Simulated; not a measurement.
**C2H6BN: a spread of methods and bases**

How do the results and run time of C2H6BN respond when the settings are drawn wide?

Program: an electronic-structure code, Gaussian basis. Level of theory: the settings change from run to run. These are calculated values, not measurements.

## 1. The geometry

The geometry comes from an earlier relaxation with PBE0-D4 in a triple-zeta def2 set; it is a stationary point, not always the lowest conformer.

SMILES `C=NBC`, 10 atoms, charge 0, spin multiplicity 1.

Atoms are counted from 1 here; the program's logs count them from 0.

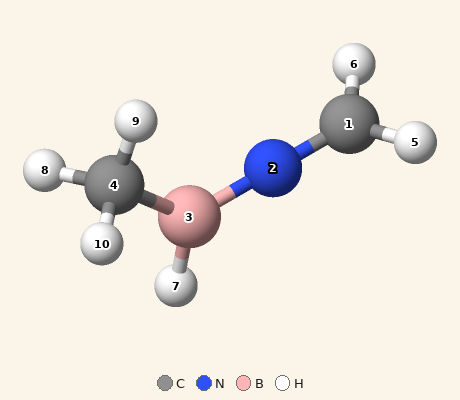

The geometry (carbon grey, nitrogen blue, boron pink, hydrogen white); atoms are numbered from 1 in the order of the file.

## 2. HSE06/aug-pcseg-2

This run has D4 dispersion, the search for lower states set to light.

in.yaml reads:

```yaml
crystal:
  periodic: [false, false, false]
  atoms:
    - {symbol: C, position_ang: [-1.212075, 0.914999, -1.429798]}
    - {symbol: N, position_ang: [-0.383705, 0.214184, -0.829355]}
    - {symbol: B, position_ang: [0.523891, -0.554664, -0.172123]}
    - {symbol: C, position_ang: [0.741498, -0.449234, 1.382644]}
    - {symbol: H, position_ang: [-0.944003, 1.892269, -1.844364]}
    - {symbol: H, position_ang: [-2.246366, 0.585480, -1.572846]}
    - {symbol: H, position_ang: [1.153598, -1.323090, -0.848227]}
    - {symbol: H, position_ang: [0.561687, -1.422132, 1.851632]}
    - {symbol: H, position_ang: [0.102866, 0.291011, 1.867578]}
    - {symbol: H, position_ang: [1.785710, -0.200024, 1.597759]}
basis:
  gaussian: {orbitals: aug-pcseg-2}
hamiltonian: {xc: {name: HSE06}, dispersion: d4}
scf: {lower_state_search: light}
```

Run with:

```sh
$ dft run in.yaml --threads 2 --pin off --events-out ev --progress --plain --max-ram 4352MiB
```

Log:

```text
Functional definition: HSE06
  name "HSE06"
  cite "Heyd, Scuseria & Ernzerhof, J. Chem. Phys. 118, 8207 (2003) doi:10.1063/1.1564060"
  cite "Krukau, Vydrov, Izmaylov & Scuseria, J. Chem. Phys. 125, 224106 (2006) doi:10.1063/1.2404663"
  cite "Heyd & Scuseria, J. Chem. Phys. 120, 7274 (2004) doi:10.1063/1.1668634"
  cite "Ernzerhof & Perdew, J. Chem. Phys. 109, 3313 (1998) doi:10.1063/1.476928"
  cite "Perdew, Burke & Ernzerhof, Phys. Rev. Lett. 77, 3865 (1996) doi:10.1103/PhysRevLett.77.3865"
  parent pbe
  parameter a = 0.25
  parameter omega = 0.11/bohr
  # The whole range is PBE's own exchange, as in plane waves. The composition of these papers is wPBEh.
  exchange = pbe_x - a*pbe_x_sr(omega) + a*exact_x_sr(omega)
  correlation = pbe_c
1154 factors; their error is unknown
182 factors; integrals over basis functions are off by at most 1.5e-6 eV
mean field evaluation 1: about -4323.0051 eV, gradient 7.0e1 eV
mean field evaluation 2: about -4310.0254 eV, gradient 9.7e1 eV
mean field evaluation 4: about -4334.1193 eV, gradient 7.0e0 eV
mean field evaluation 8: about -4334.2260 eV, gradient 4.9e-2 eV
mean field evaluation 16: about -4334.2064 eV, gradient 1.7e-5 eV
mean field -4334.20640852 eV, -159.2791476826 hartree, gradient 1.7e-5 eV, S^2 0.000000; 0 other end points of the search recorded, 0 dependent functions left out
reference -4334.20647020 eV, -159.2791499493 hartree; 15, 15 occupied and 307, 307 virtual orbitals, 1154 factors
Total energy: -4334.31513937 eV, -159.2831434676 hartree
```

Wall time 3.8 s (2 threads of Intel Xeon 6975P-C, shared host); peak memory 0.67 GiB.

## 3. LC-wPBE/def2-mTZVP

Set apart from the defaults: charge -1, multiplicity 2, coordinates scaled by 0.96, the search for lower states set to light.

in.yaml reads:

```yaml
crystal:
  periodic: [false, false, false]
  atoms:
    - {symbol: C, position_ang: [-1.163592, 0.878399, -1.372606]}
    - {symbol: N, position_ang: [-0.368357, 0.205616, -0.796181]}
    - {symbol: B, position_ang: [0.502936, -0.532477, -0.165238]}
    - {symbol: C, position_ang: [0.711838, -0.431265, 1.327338]}
    - {symbol: H, position_ang: [-0.906243, 1.816579, -1.770589]}
    - {symbol: H, position_ang: [-2.156512, 0.562061, -1.509932]}
    - {symbol: H, position_ang: [1.107454, -1.270166, -0.814298]}
    - {symbol: H, position_ang: [0.539220, -1.365246, 1.777567]}
    - {symbol: H, position_ang: [0.098751, 0.279371, 1.792875]}
    - {symbol: H, position_ang: [1.714281, -0.192023, 1.533848]}
basis:
  gaussian: {orbitals: def2-mTZVP}
total_charge: -1
magnetization: {spin_polarized: true, initial_magnetization: 1}
hamiltonian: {xc: {name: LC-wPBE}}
scf: {lower_state_search: light}
output: {forces: true}
```

The command is unchanged.

Log, cut to the lines that bear on the results:

```text
Functional definition: LC-wPBE
  name "LC-wPBE"
  cite "Vydrov & Scuseria, J. Chem. Phys. 125, 234109 (2006) doi:10.1063/1.2409292"
  cite "Heyd & Scuseria, J. Chem. Phys. 120, 7274 (2004) doi:10.1063/1.1668634"
  cite "Ernzerhof & Perdew, J. Chem. Phys. 109, 3313 (1998) doi:10.1063/1.476928"
  cite "Perdew, Burke & Ernzerhof, Phys. Rev. Lett. 77, 3865 (1996) doi:10.1103/PhysRevLett.77.3865"
  parent pbe
[...]
944 factors; their error is unknown
320 factors; integrals over basis functions are off by at most 1.4e-5 eV
[...]
mean field -4334.36050180 eV, -159.2848105060 hartree, gradient 4.7e-5 eV, S^2 0.754083; 2 other end points of the search recorded, 0 dependent functions left out
[...]
reference -4334.36050181 eV, -159.2848105063 hartree; 16, 15 occupied and 78, 79 virtual orbitals, 944 factors
Total energy: -4334.36050181 eV, -159.2848105063 hartree
Atom 0 at    -1.163592     0.878399    -1.372606 Å, force    -6.508215     5.495015    -4.773451 eV/Å
Atom 1 at    -0.368357     0.205616    -0.796181 Å, force     6.410402    -5.410258     4.710247 eV/Å
Atom 2 at     0.502936    -0.532477    -0.165238 Å, force    -0.722166     0.520675    -0.969418 eV/Å
Atom 3 at     0.711838    -0.431265     1.327338 Å, force     0.467890    -0.304105     0.783004 eV/Å
Atom 4 at    -0.906243     1.816579    -1.770589 Å, force     0.227408     1.566760    -0.731394 eV/Å
Atom 5 at    -2.156512     0.562061    -1.509932 Å, force    -1.676324    -0.343787    -0.334478 eV/Å
Atom 6 at     1.107454    -1.270166    -0.814298 Å, force     1.396723    -1.550299    -0.755334 eV/Å
Atom 7 at     0.539220    -1.365246     1.777567 Å, force    -0.254171    -1.551974     0.905413 eV/Å
Atom 8 at     0.098751     0.279371     1.792875 Å, force    -1.040765     1.180040     0.664384 eV/Å
Atom 9 at     1.714281    -0.192023     1.533848 Å, force     1.699219     0.397933     0.501027 eV/Å
Dipole moment:     0.151067    -0.042227     0.523272 e Å
```

Wall time 1.8 s (2 threads of Intel Xeon 6975P-C, shared host).

Largest force 9.764 eV/Å, ⟨S²⟩ 0.754.

## 4. PBE0/def2-TZVPP

Options: unrestricted orbitals, D4 dispersion, the search for lower states set to full.

in.yaml reads:

```yaml
crystal:
  periodic: [false, false, false]
  atoms:
    - {symbol: C, position_ang: [-1.212075, 0.914999, -1.429798]}
    - {symbol: N, position_ang: [-0.383705, 0.214184, -0.829355]}
    - {symbol: B, position_ang: [0.523891, -0.554664, -0.172123]}
    - {symbol: C, position_ang: [0.741498, -0.449234, 1.382644]}
    - {symbol: H, position_ang: [-0.944003, 1.892269, -1.844364]}
    - {symbol: H, position_ang: [-2.246366, 0.585480, -1.572846]}
    - {symbol: H, position_ang: [1.153598, -1.323090, -0.848227]}
    - {symbol: H, position_ang: [0.561687, -1.422132, 1.851632]}
    - {symbol: H, position_ang: [0.102866, 0.291011, 1.867578]}
    - {symbol: H, position_ang: [1.785710, -0.200024, 1.597759]}
basis:
  gaussian: {orbitals: def2-TZVPP}
magnetization: {spin_polarized: true, initial_magnetization: 0}
hamiltonian: {xc: {name: PBE0}, dispersion: d4}
scf: {lower_state_search: full}
output: {forces: true}
```

Same command.

Log, cut to the lines that bear on the results:

```text
Functional definition: PBE0
  name "PBE0"
  cite "Adamo & Barone, J. Chem. Phys. 110, 6158 (1999) doi:10.1063/1.478522"
  cite "Perdew, Burke & Ernzerhof, Phys. Rev. Lett. 77, 3865 (1996) doi:10.1103/PhysRevLett.77.3865"
  parent pbe
[...]
1038 factors; their error is unknown
[...]
mean field -4334.48719437 eV, -159.2894663722 hartree, gradient 2.9e-5 eV, S^2 0.000000; 0 other end points of the search recorded, 0 dependent functions left out
[...]
reference -4334.48722792 eV, -159.2894676053 hartree; 15, 15 occupied and 193, 193 virtual orbitals, 1038 factors
Total energy: -4334.60514869 eV, -159.2938011134 hartree
Atom 0 at    -1.212075     0.914999    -1.429798 Å, force    -0.017827     0.014816    -0.013532 eV/Å
Atom 1 at    -0.383705     0.214184    -0.829355 Å, force     0.001298    -0.001145     0.001597 eV/Å
Atom 2 at     0.523891    -0.554664    -0.172123 Å, force     0.007815    -0.008846    -0.004963 eV/Å
Atom 3 at     0.741498    -0.449234     1.382644 Å, force     0.001949     0.001664     0.017231 eV/Å
Atom 4 at    -0.944003     1.892269    -1.844364 Å, force    -0.004874    -0.022046     0.009693 eV/Å
Atom 5 at    -2.246366     0.585480    -1.572846 Å, force     0.023570     0.006573     0.003899 eV/Å
Atom 6 at     1.153598    -1.323090    -0.848227 Å, force    -0.008606     0.010169     0.007677 eV/Å
Atom 7 at     0.561687    -1.422132     1.851632 Å, force     0.004502     0.020985    -0.008978 eV/Å
Atom 8 at     0.102866     0.291011     1.867578 Å, force     0.014515    -0.016611    -0.009149 eV/Å
Atom 9 at     1.785710    -0.200024     1.597759 Å, force    -0.022343    -0.005558    -0.003474 eV/Å
Dipole moment:    -0.244182     0.220831    -0.107736 e Å
```

Wall time 3.1 s (2 threads of Intel Xeon 6975P-C, shared host); peak memory 0.48 GiB.

Largest force 0.027 eV/Å, dipole 1.66 D, ⟨S²⟩ 0.000.

## 5. wB97/STO-3G

Options: unrestricted orbitals, a grid of angular degree 23.

in.yaml: that of step 4 with these lines changed.

```diff
@@ -14,6 +14,4 @@
 basis:
-  gaussian: {orbitals: def2-TZVPP}
+  gaussian: {orbitals: STO-3G, final_grid: {core_spheres: 8, valence_spheres: 7, degree: 23}}
 magnetization: {spin_polarized: true, initial_magnetization: 0}
-hamiltonian: {xc: {name: PBE0}, dispersion: d4}
-scf: {lower_state_search: full}
-output: {forces: true}
+hamiltonian: {xc: {name: wB97}}
```

Same command.

Log, cut to the lines that bear on the results:

```text
Functional definition: wB97
  name "wB97"
  cite "Chai & Head-Gordon, J. Chem. Phys. 128, 084106 (2008) doi:10.1063/1.2834918"
  cite "Becke, J. Chem. Phys. 107, 8554 (1997) doi:10.1063/1.475007"
[...]
  # The coefficients of nought are those of the uniform gas.
[...]
      + integral(e_c_pw_opposite_spin*poly(b97_u_opposite, 1, cos1, cos2, cos3, cos4))
355 factors; integrals over basis functions are off by at most 9.5e-5 eV
169 factors; integrals over basis functions are off by at most 3.4e-6 eV
[...]
mean field -4284.14227944 eV, -157.4393248736 hartree, gradient 2.9e-5 eV, S^2 0.000000; 0 other end points of the search recorded, 0 dependent functions left out
reference -4284.14227481 eV, -157.4393247033 hartree; 15, 15 occupied and 11, 11 virtual orbitals, 355 factors
Total energy: -4284.14227481 eV, -157.4393247033 hartree
```

It took 0.35 s on 2 threads of Intel Xeon 6975P-C, shared host.

⟨S²⟩ 0.000.

## 6. SVWN5/def2-TZVPP

Set apart from the defaults: atoms shaken by 0.08 Å.

in.yaml reads:

```yaml
crystal:
  periodic: [false, false, false]
  atoms:
    - {symbol: C, position_ang: [-1.220013, 0.850967, -1.449880]}
    - {symbol: N, position_ang: [-0.378610, 0.279211, -0.829781]}
    - {symbol: B, position_ang: [0.491495, -0.575071, -0.184921]}
    - {symbol: C, position_ang: [0.784339, -0.413526, 1.280780]}
    - {symbol: H, position_ang: [-0.864047, 1.842587, -1.816290]}
    - {symbol: H, position_ang: [-2.273022, 0.568000, -1.509054]}
    - {symbol: H, position_ang: [1.221521, -1.147258, -0.823576]}
    - {symbol: H, position_ang: [0.511016, -1.466925, 1.992130]}
    - {symbol: H, position_ang: [0.226513, 0.300428, 1.912927]}
    - {symbol: H, position_ang: [1.630433, -0.253765, 1.516660]}
basis:
  gaussian: {orbitals: def2-TZVPP}
hamiltonian: {xc: {name: SVWN5}}
output: {forces: true}
```

Same command.

Log, cut to the lines that bear on the results:

```text
Functional definition: SVWN5
  name "SVWN5"
  cite "Dirac, Proc. Camb. Phil. Soc. 26, 376 (1930) doi:10.1017/S0305004100016108"
  cite "Slater, Phys. Rev. 81, 385 (1951) doi:10.1103/PhysRev.81.385"
  cite "Vosko, Wilk & Nusair, Can. J. Phys. 58, 1200 (1980) doi:10.1139/p80-159"
[...]
1038 factors; their error is unknown
[...]
mean field -4297.56989059 eV, -157.9327804816 hartree, gradient 4.2e-5 eV, S^2 0.000000; 0 other end points of the search recorded, 0 dependent functions left out
[...]
reference -4297.56993351 eV, -157.9327820588 hartree; 15, 15 occupied and 193, 193 virtual orbitals, 1038 factors
Total energy: -4297.56993351 eV, -157.9327820588 hartree
Atom 0 at    -1.220013     0.850967    -1.449880 Å, force    -1.841254     3.493875    -1.648756 eV/Å
Atom 1 at    -0.378610     0.279211    -0.829781 Å, force     3.417459    -4.198352     2.627845 eV/Å
Atom 2 at     0.491495    -0.575071    -0.184921 Å, force    -1.553833     2.360647    -0.105361 eV/Å
Atom 3 at     0.784339    -0.413526     1.280780 Å, force   -12.160379    -4.455566     1.331072 eV/Å
Atom 4 at    -0.864047     1.842587    -1.816290 Å, force    -0.866127     0.057001    -0.461414 eV/Å
Atom 5 at    -2.273022     0.568000    -1.509054 Å, force    -0.360068    -0.259146    -0.331849 eV/Å
Atom 6 at     1.221521    -1.147258    -0.823576 Å, force     1.029946    -1.461415    -1.428997 eV/Å
Atom 7 at     0.511016    -1.466925     1.992130 Å, force     0.756270     2.376626    -2.179804 eV/Å
Atom 8 at     0.226513     0.300428     1.912927 Å, force    -0.426079     0.227514    -0.589409 eV/Å
Atom 9 at     1.630433    -0.253765     1.516660 Å, force    12.004064     1.858817     2.786674 eV/Å
Dipole moment:    -0.246508     0.178949    -0.061138 e Å
```

Wall time 1 s (2 threads of Intel Xeon 6975P-C, shared host).

Largest force 13.019 eV/Å, dipole 1.49 D.

(Continued in part 2 of 2.)
